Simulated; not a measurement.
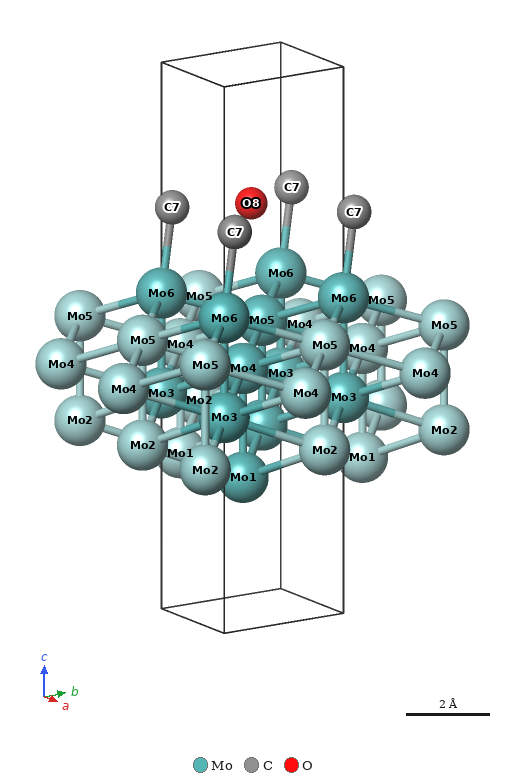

**Figure 1.** The structure (ball-and-stick view of the cell of the calculation, with the vacuum cut short, seen slightly off an axis; neighbours outside the cell are drawn fainter; atoms are numbered from 1 in the order of the input). An atom can appear more than once, as a periodic image.

# Mo₆CO: single-point calculation

The run: single-point calculation of Mo₆CO (slab, 8 atoms in the cell). Method and program: DFT PBE, scalar-relativistic, plane waves, PAW, PAW set soft_1, no spin polarisation.

The structure derives from an entry of the Crystallography Open Database. Figures and captions count atoms from 1; the log counts them from 0 in places.

**Input**
```yaml
crystal:
  lattice:
    - [4.4695765303, 0.0, 0.0]
    - [-2.2347882651, 3.8707668194, 0.0]
    - [0.0, 0.0, 22.2595667187]
  atoms:
    - { symbol: Mo, position: [0.6666666667, 0.3333333333, 0.1796980171] }
    - { symbol: Mo, position: [0.3333333333, 0.6666666667, 0.2206848206] }
    - { symbol: Mo, position: [0.0, 0.0, 0.2616716242] }
    - { symbol: Mo, position: [0.6666666667, 0.3333333333, 0.2990464566] }
    - { symbol: Mo, position: [0.3333333333, 0.6666666667, 0.3355219823] }
    - { symbol: Mo, position: [0.0, 0.0, 0.3710569403] }
    - { symbol: C, position: [0.0352973479, 0.0705946959, 0.4644999092] }
    - { symbol: O, position: [0.2980359854, 0.5960719708, 0.4644999092] }
basis:
  ecutwfc: 420
kpoints:
  mp_grid: { grid: [6, 6, 1] }
hamiltonian:
  xc: pbe
  pseudopotentials: { kind: paw, paw: { folder: soft_1 } }
scf:
  occupations: { method: gaussian, width: 0.1 }
output:
  forces: true
  eigenvalues: true
  write_density: true
  write_potential: true
  elf: true
  volumetric_format: npy
efield:
  axis: 3
  dipole_correction: true
  ramp_width: 0.04
```

Launched with:
```bash
dft run input.yaml --threads 2 --pin off --max-ram 6144MiB --backend cpu --events-out ev --progress --plain --runs-dir out
```

**Log**
```
Engine: dft, aarch64-unknown-linux-gnu
Pseudopotentials: kind: paw
Pseudopotential: Mo, paw, valence charge 14, recommended cutoff 420 eV (normal), [file]
Pseudopotential: C, paw, valence charge 4, recommended cutoff 420 eV (normal), [file]
Pseudopotential: O, paw, valence charge 6, recommended cutoff 420 eV (normal), [file]
Functional definition: PBE
  parameter kappa = 0.804
  parameter beta = 0.06672455060314922
  exchange = pbe_x(kappa = kappa, mu = beta*pi^2/3)
  correlation = pbe_c(beta = beta)
Crystal: 8 atoms, lattice volume = 385.106 Å³
Basis set: ecut = 420 eV, 7521 PW (Γ), exchange–correlation on 60×60×300 points (8 copies of the dense FFT grid, shifted against one another)
Bands: 57, of which v1, the nominal top of the filled ones, is band 47 counted from 1 (46 counted from 0)
Symmetry: 2 space group operations
Space group: Cm (ITA 8), of the structure as read, at distance tolerance 7.3e-5 Å
k-points: 13 of 36 (time reversal used)
Non-local potential: Mo, projectors of the file, l = 0: 3, l = 1: 2, l = 2: 2, l = 3: 1
Non-local potential: C, projectors of the file, l = 0: 2, l = 1: 2, l = 2: 1
Non-local potential: O, projectors of the file, l = 0: 2, l = 1: 2, l = 2: 1
PAW form: soft (Blöchl's): semilocal exchange-correlation on the pseudo side does not see the compensation charge
PAW one-centre angular grid: Mo, 590 points (default); XC on 64 Gauss nodes
PAW one-centre angular grid: C, 110 points (default); XC on 64 Gauss nodes
PAW one-centre angular grid: O, 110 points (default); XC on 64 Gauss nodes
Initial density: superposition of atomic densities (neutral atoms: chi_scale 0, normalization atom)
Initial wavefunctions: pseudopotential atomic-orbital guess
Functional: x = pbe(κ = 0.804, μ = 0.2195149727645171), c = pbe(β = 0.06672455060314922)
SCF iter   1: F=—  HF=-30547.755902 eV  |F-HF|=—  |Δ(HF+E_count)|=         —  Δρ=7.44e-2  dr2=8.70e1  ethr=3.10e-3  p=0.000 e·Å  D=3.35e-8 V/Å  ΔV_dip=-0.00 eV  dr2_dipole=3.32e1  V_vac-E_F(+/−)=6.38/6.38 eV  ⟨swp⟩=9.2  Hψ=3613  notcnv=0
efield: sawtooth ramp at fractional position 0.8021 (placed from the atoms, in the widest stretch of the axis that holds none; the zero of the levels goes with the place), width 0.0400; the density the first Hamiltonian is built on has a dipole p = 0.000 e·Å; the dipole correction subtracts the counter field D = 3.35e-8 V/Å, which shifts the + side's vacuum level by -0.00 eV against the − side's; the planar-averaged density in the ramp window peaks in size at 1.8e-6 e/Å³
preconditioner: auto → LDOS  [metal: Δε(μ)=0.021 eV  Ē_g=5.051 eV  σ=0.100 eV  W_gap=0.12  n_scr=80 (ndim 8)  ℏωp=12.8 eV  f_vac=0.584  D(μ)=7.31/eV (n_scr^D=54)  β→1.0]
SCF iter   2: F=—  HF=-30551.465225 eV  |F-HF|=—  |Δ(HF+E_count)|=    3.71e0  Δρ=1.27e-1  dr2=2.84e2  ethr=3.10e-3  p=-0.742 e·Å  D=-3.49e-1 V/Å  ΔV_dip=7.76 eV  dr2_dipole=1.27e2  V_vac-E_F(+/−)=7.96/0.20 eV  ⟨swp⟩=9.6  Hψ=2809  notcnv=0  defer=39  recentre
SCF iter   3: F=—  HF=-30541.793060 eV  |F-HF|=—  |Δ(HF+E_count)|=    9.67e0  Δρ=3.54e-2  dr2=1.82e1  ethr=3.10e-3  p=-0.199 e·Å  D=-9.35e-2 V/Å  ΔV_dip=2.08 eV  dr2_dipole=7.08e0  V_vac-E_F(+/−)=6.81/4.73 eV  ⟨swp⟩=5.9  Hψ=2182  notcnv=0  defer=26
SCF iter   4: F=—  HF=-30540.694841 eV  |F-HF|=—  |Δ(HF+E_count)|=    1.10e0  Δρ=7.60e-3  dr2=5.41e-1  ethr=3.10e-3  p=-0.259 e·Å  D=-1.22e-1 V/Å  ΔV_dip=2.71 eV  dr2_dipole=4.33e-5  V_vac-E_F(+/−)=7.15/4.43 eV  ⟨swp⟩=3.4  Hψ=1183  notcnv=0  defer=30
SCF iter   5: F=—  HF=-30540.645967 eV  |F-HF|=—  |Δ(HF+E_count)|=   4.89e-2  Δρ=4.00e-3  dr2=1.75e-1  ethr=5.75e-4  p=-0.315 e·Å  D=-1.48e-1 V/Å  ΔV_dip=3.30 eV  dr2_dipole=1.91e-2  V_vac-E_F(+/−)=7.22/3.92 eV  ⟨swp⟩=3.3  Hψ=1175  notcnv=0  defer=32
SCF iter   6: F=—  HF=-30540.642752 eV  |F-HF|=—  |Δ(HF+E_count)|=   3.22e-3  Δρ=3.02e-3  dr2=1.17e-1  ethr=1.86e-4  p=-0.351 e·Å  D=-1.65e-1 V/Å  ΔV_dip=3.68 eV  dr2_dipole=1.58e-2  V_vac-E_F(+/−)=7.26/3.59 eV  ⟨swp⟩=2.0  Hψ=1105  notcnv=0  defer=31
SCF iter   7: F=—  HF=-30540.636902 eV  |F-HF|=—  |Δ(HF+E_count)|=   5.85e-3  Δρ=7.17e-4  dr2=5.29e-3  ethr=1.25e-4  p=-0.356 e·Å  D=-1.67e-1 V/Å  ΔV_dip=3.72 eV  dr2_dipole=9.37e-4  V_vac-E_F(+/−)=7.28/3.56 eV  ⟨swp⟩=2.0  Hψ=942  notcnv=0  defer=31
SCF iter   8: F=—  HF=-30540.636725 eV  |F-HF|=—  |Δ(HF+E_count)|=   1.77e-4  Δρ=3.12e-4  dr2=7.35e-4  ethr=5.62e-6  p=-0.356 e·Å  D=-1.67e-1 V/Å  ΔV_dip=3.72 eV  dr2_dipole=1.76e-5  V_vac-E_F(+/−)=7.28/3.56 eV  ⟨swp⟩=2.8  Hψ=1102  notcnv=0  defer=31
SCF iter   9: F=—  HF=-30540.636987 eV  |F-HF|=—  |Δ(HF+E_count)|=   2.63e-4  Δρ=9.71e-5  dr2=7.44e-5  ethr=7.82e-7  p=-0.354 e·Å  D=-1.66e-1 V/Å  ΔV_dip=3.70 eV  dr2_dipole=9.41e-7  V_vac-E_F(+/−)=7.29/3.59 eV  ⟨swp⟩=2.2  Hψ=964  notcnv=0  defer=31
SCF iter  10: F=—  HF=-30540.637383 eV  |F-HF|=—  |Δ(HF+E_count)|=   3.95e-4  Δρ=3.08e-5  dr2=1.29e-5  ethr=7.91e-8  p=-0.354 e·Å  D=-1.66e-1 V/Å  ΔV_dip=3.70 eV  dr2_dipole=1.46e-6  V_vac-E_F(+/−)=7.29/3.59 eV  ⟨swp⟩=2.3  Hψ=1096  notcnv=0  defer=31
SCF iter  11: F=—  HF=-30540.637386 eV  |F-HF|=—  |Δ(HF+E_count)|=   2.90e-6  Δρ=1.20e-5  dr2=1.34e-6  ethr=1.37e-8  p=-0.354 e·Å  D=-1.66e-1 V/Å  ΔV_dip=3.70 eV  dr2_dipole=1.41e-8  V_vac-E_F(+/−)=7.29/3.59 eV  ⟨swp⟩=2.2  Hψ=1021  notcnv=0  defer=31
SCF iter  12: F=-30540.637387 eV  HF=-30540.637387 eV  |F-HF|=1.66e-7  |Δ(HF+E_count)|=   9.87e-7  Δρ=3.31e-6  dr2=7.20e-8  ethr=1.06e-10  p=-0.354 e·Å  D=-1.66e-1 V/Å  ΔV_dip=3.71 eV  dr2_dipole=1.26e-10  V_vac-E_F(+/−)=7.29/3.59 eV  ⟨swp⟩=25.8  Hψ=7829  notcnv=0
SCF 1 converged in 12 iterations: F = -30540.637387 eV  dr2 = 7.20e-8
  greatest PAW one-centre occupation: 0.999 electrons in one spin orbital (limit 2), on the Mo atom at site 1 (counted from 0), in its partial waves of l = 0
```

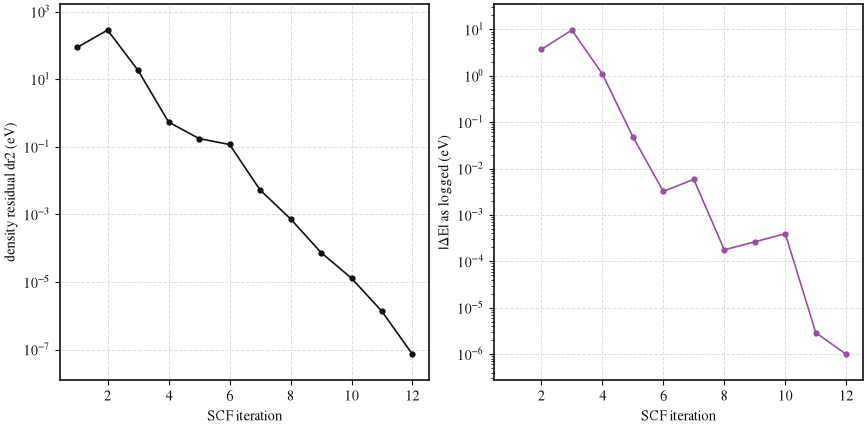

**Figure 2.** Convergence of the self-consistent field: density residual dr2 and size of the energy change against the SCF iteration. The residual comes down, with one marked jump up, by a factor of about 3, at step 2.

```
WARN: The output density's exchange-correlation potential varies sharply where the density is thin. Do not read a vacuum level from v_tot or v_xc, or from such a field of the output density. On a cell that repeats whose density bears no net charge and no dipole along the vacuum's axis use v_es (v_loc + v_h of the components); under efield.dipole_correction with no amplitude use v_es + v_field, which holds any external_charges[].barrier, or the levels of the report's work_function block, which leave it out; under a non-zero efield.amplitude the vacuum is tilted and has no level; on a cell that repeats and bears such a dipole with no correction it is tilted too, and efield.dipole_correction with no amplitude gives each side of its ramp a level where efield: is served; in a cell that repeats whose density bears a net charge (total_charge, or a fill off its count) it is curved and has none; of a slab under crystal.periodic whose density bears no net charge use v_es, which has a level on each side, short of where the two are joined; of another it falls or rises all the way out and has none; of a slab beside external_charges read slab_vacuum_level instead, which it has where they leave it neutral. The grid or the basis barely resolves most such structure, and the values can differ between equally converged runs; as a rule a tighter scf.convergence.dr2_threshold does not remove it. Where the density itself ripples (under the LDA too) a higher basis.ecutwfc lessens it. The files hold the spikes' plane waves up to the density's cutoff. Files: v_tot_of_output_density and the like, and their columns of v_z.tsv (output.write_potential); v_xc_of_output_density and the like, and their columns of v_comp_z.tsv (output.write_potential_components). Measured: with its Gaussian average of σ = 0.25 Å subtracted twice, the exchange-correlation potential is over 0.1 eV at 27 of the grid points where the equally averaged density (valence and model cores) is under 1e-3 e/Å³, and 0.306 eV at the most among them, at an averaged density of 8.1e-4 e/Å³. The input density's (outcome.potential() and, of a run that writes arrays, v_tot and v_xc) is over 0.1 eV, so measured, at 1044 points of its own thin density, 0.306 eV at the most. See output.write_potential in the manual, Limitations
SCF converged after 12 iterations
Free energy (F): -30540.637387 eV
Harris-Foulkes:  -30540.637387 eV  (|F-HF|=1.66e-7)
Internal energy: -30540.593120 eV  (E = F + TS)
E sigma→0 (E₀):  -30540.615254 eV
Entropy (-TS):   -0.044266 eV (-5.533 meV/atom)
Fermi energy:    1.506869 eV
Dipole field:    D = -0.166492 V/Å  (p = -0.354334 e·Å, saw-weighted, corrected)
Work function:   Φ+ = 7.2918 eV   Φ− = 3.5858 eV
Levels:          The Fermi level and band energies are counted from a zero that moves with the ramp; work functions are not
--- Per-component energies (eV) ---
  E_band       = -1995.478750
  E_kinetic    = 2753.909747
  E_local      = -91534.065604  (includes V_loc(G=0)·N_el)
  E_nonlocal   = 975.816184
  E_hartree    = 44135.570403
  E_xc         = -1160.580222
  E_vxc        = -1446.502888  (∫ρ·V_xc dr)
  E_paw        = -19531.368866  (= ΣΔE_a)
  E_vpaw       = -1007.329792  (= ΣTr[D̂ρ^β])
  E_aug_tail   = 0.001004  (compensation charges beyond the density's cutoff)
  E_efield     = 0.029497  (sawtooth field / dipole correction)
  E_vefield    = -8.408527  (∫n·V_field dr)
  E_ewald      = 33820.094737
  E_smearing   = -0.044266  (= −TS)
  E_closure    = -0.000000  (closes the sum)
  Σ components = -30540.637387   (vs F -30540.637387, Δ=0.00e0)
--- Forces (eV/Å), atoms counted from 1 ---
  atom   1  Mo    -0.00000000    -0.08419651     1.82360786
  atom   2  Mo    -0.00000000    -0.02539111    -0.68694774
  atom   3  Mo     0.00000000     0.01182792    -2.38484116
  atom   4  Mo     0.00000000     0.08665733    -0.64681198
  atom   5  Mo    -0.00000000    -0.15239895     1.33174775
  atom   6  Mo     0.00000000     0.55481021     3.50140873
  atom   7  C      0.00000000     3.27351276    -0.91948761
  atom   8  O     -0.00000000    -3.66484512    -2.01871792
  max |Σ_I F_I| component: 4.21e-5 eV/Å
--- Band table (eV; the first three rows and the last of 13) ---
  k-point 0: bands = ["-59.6887", "-59.4623", "-59.3503", "-59.3289", "-59.1737", "-59.1116", "-34.1912", "-33.9941", "-33.9919", "-33.9200", "-33.8773", "-33.8747", "-33.7505", "-33.5829", "-33.5775", "-33.2975", "-33.2841", "-33.1966", "-33.0801", "-32.9827", "-32.9776", "-32.9330", "-32.9197", "-32.9017", "-14.7568", "-6.9238", "-4.4784", "-3.1995", "-3.1895", "-2.1112", "-1.6397", "-1.4861", "-1.4028", "-1.0989", "-1.0968", "-1.0080", "-0.9246", "-0.7341", "-0.4482", "-0.3375", "0.0034", "0.0778", "0.3076", "0.3093", "0.3597", "0.6654", "0.8107", "1.3614", "2.1147", "2.2461", "2.6784", "2.6794", "2.9056", "3.1035", "3.1724", "3.5360", "3.6038"]
  k-point 1: bands = ["-59.6705", "-59.4629", "-59.3591", "-59.3232", "-59.1809", "-59.1200", "-34.2240", "-34.1213", "-34.0661", "-33.9428", "-33.7898", "-33.7769", "-33.7097", "-33.5613", "-33.5167", "-33.2720", "-33.2686", "-33.1999", "-33.0891", "-33.0315", "-32.9771", "-32.9677", "-32.9126", "-32.9002", "-14.7414", "-7.0260", "-4.1440", "-3.0192", "-2.9793", "-2.3124", "-1.8013", "-1.5901", "-1.5807", "-1.4238", "-1.0202", "-1.0164", "-0.8606", "-0.4082", "-0.3875", "-0.1702", "0.0010", "0.0185", "0.3410", "0.4751", "0.6553", "0.6814", "1.1348", "1.7563", "1.9865", "2.2427", "2.4638", "2.6532", "2.8506", "2.9052", "3.1351", "3.5184", "3.7068"]
  k-point 2: bands = ["-59.6275", "-59.4670", "-59.3832", "-59.3046", "-59.1994", "-59.1372", "-34.2960", "-34.2473", "-34.0787", "-33.9196", "-33.8207", "-33.7513", "-33.5329", "-33.4804", "-33.4090", "-33.3648", "-33.2421", "-33.2171", "-33.1434", "-33.0507", "-32.9807", "-32.9784", "-32.9071", "-32.8952", "-14.7103", "-7.2198", "-3.4044", "-2.8589", "-2.5266", "-2.4015", "-1.9827", "-1.6310", "-1.6242", "-1.2946", "-1.0325", "-1.0277", "-0.6008", "-0.5347", "-0.4646", "-0.1742", "-0.1675", "-0.0585", "0.2024", "0.4890", "1.0842", "1.2143", "1.3284", "1.8901", "1.9486", "2.2279", "2.4479", "2.6867", "2.7758", "2.9966", "3.0432", "3.3319", "3.5227"]
  k-point 12: bands = ["-59.6025", "-59.4640", "-59.4048", "-59.2899", "-59.2130", "-59.1460", "-34.3272", "-34.2361", "-34.0885", "-33.9439", "-33.8514", "-33.6625", "-33.6018", "-33.4766", "-33.3836", "-33.3427", "-33.2716", "-33.1855", "-33.1156", "-33.0567", "-32.9875", "-32.9584", "-32.9243", "-32.8948", "-14.7145", "-7.1027", "-3.0598", "-2.7989", "-2.5163", "-2.1828", "-2.0770", "-1.8823", "-1.4161", "-1.2946", "-1.1738", "-0.9695", "-0.7777", "-0.5258", "-0.4209", "-0.2216", "0.0052", "0.1346", "0.2931", "0.6605", "1.0606", "1.1375", "1.3850", "1.5393", "1.7831", "2.0597", "2.2146", "2.6043", "2.6668", "2.9799", "3.0138", "3.1837", "3.4587"]
```

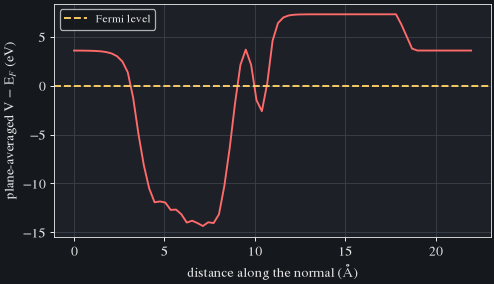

**Figure 3.** Plane average of the electrostatic potential energy of an electron across the cell, from the Fermi level. The vacuum level lies 7.29 eV above the Fermi level on the upper side and 3.59 eV on the lower.

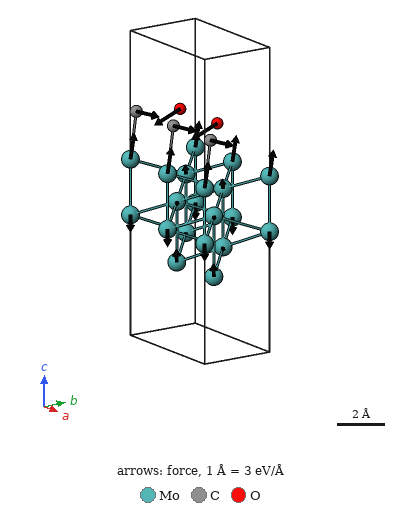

**Figure 4.** Forces on the atoms as black arrows (ball-and-stick view of the 2 × 1 repeat of the cell, with the vacuum cut short, seen slightly off an axis). The largest act on O8 (4.18 eV/Å); Mo6 (3.55 eV/Å); C7 (3.40 eV/Å); Mo3 (2.38 eV/Å), among others. Atoms are counted from 1 in the order of the input and aren't labelled in the picture. The geometry is not a stationary point of this energy.

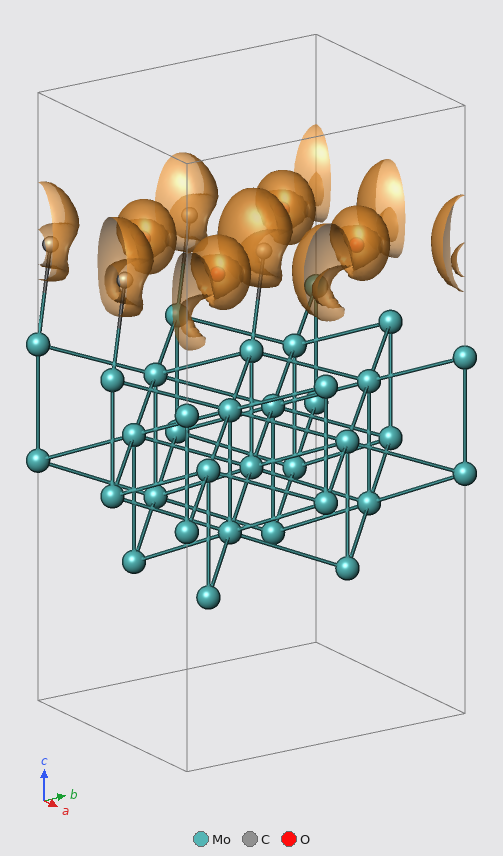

**Figure 5.** Isosurface of the electron localisation function at 0.8 (orange), seen slightly off an axis. Core shells and regions of very low density are left out. Sticks mark near contacts. Mo–C (2.10 Å): the ELF is about 0.45 at the midpoint. Core electrons are frozen (PAW), so the fields are smoothed inside the atomic spheres.

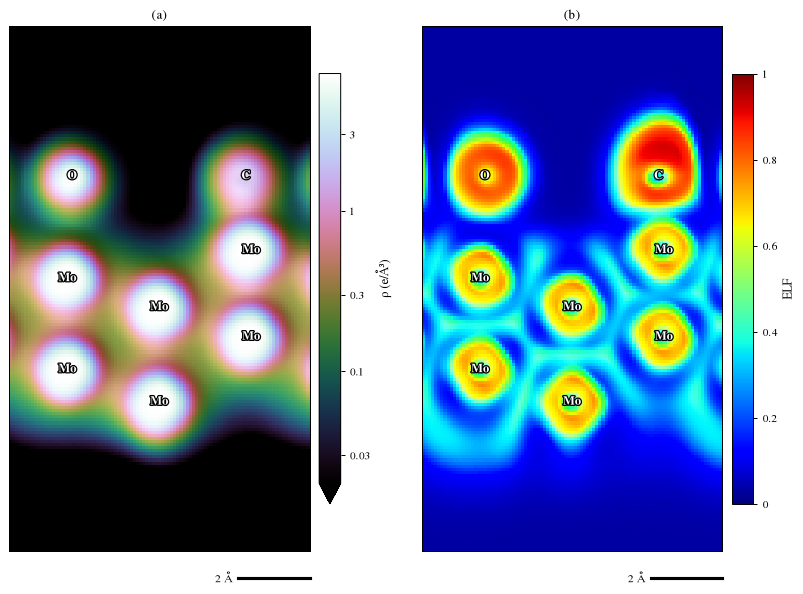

**Figure 6.** (a) valence charge density (pseudo); (b) electron localisation function on the (110) plane of the calculation cell, a cut from vacuum to vacuum. The section cuts through Mo, C and O sites. Mo–C (2.10 Å): ρ at the midpoint is about 0.87 e/Å³; the ELF is about 0.45 at the midpoint. Mo–Mo (2.43 Å): ρ at the midpoint is about 0.61 e/Å³; the ELF is about 0.30 at the midpoint (no localised pair between them). Mo–Mo (2.56 Å): ρ at the midpoint is about 0.54 e/Å³; the ELF is about 0.40 at the midpoint; no localised pair between them. Mo–Mo (2.66 Å): ρ is about 0.47 e/Å³ halfway; the ELF is about 0.40 at the midpoint (no localised pair between them). Mo–Mo (2.71 Å): the density is about 0.39 e/Å³ at the midpoint; the ELF is about 0.30 at the midpoint (no shared electron pair). The density dies away to nearly zero in the vacuum. The strong features right at Mo lie inside the PAW spheres (semicore, d or f shells) and say nothing about bonding.

**Key numbers**

| quantity | value |
| --- | --- |
| outcome | converged |
| electrons treated | 94 |
| free energy | −30540.6374 eV |
| work function, top face | 7.29 eV |
| work function, bottom face | 3.59 eV |
| Fermi energy | 1.507 eV |
| gap on the k-point mesh | none (metallic) |
| work function (upper face) | 7.29 eV |
| largest force (length of the vector) | 4.184 eV/Å |
| hardware | 2 threads of Arm Neoverse V2, 24 GiB of memory available, shared host |
| wall time | 23 s (CPU time 46 s) |
| peak memory | 0.67 GiB |

**Notes**

Warnings of the run: the exchange-correlation potential is rough where the density is thin.
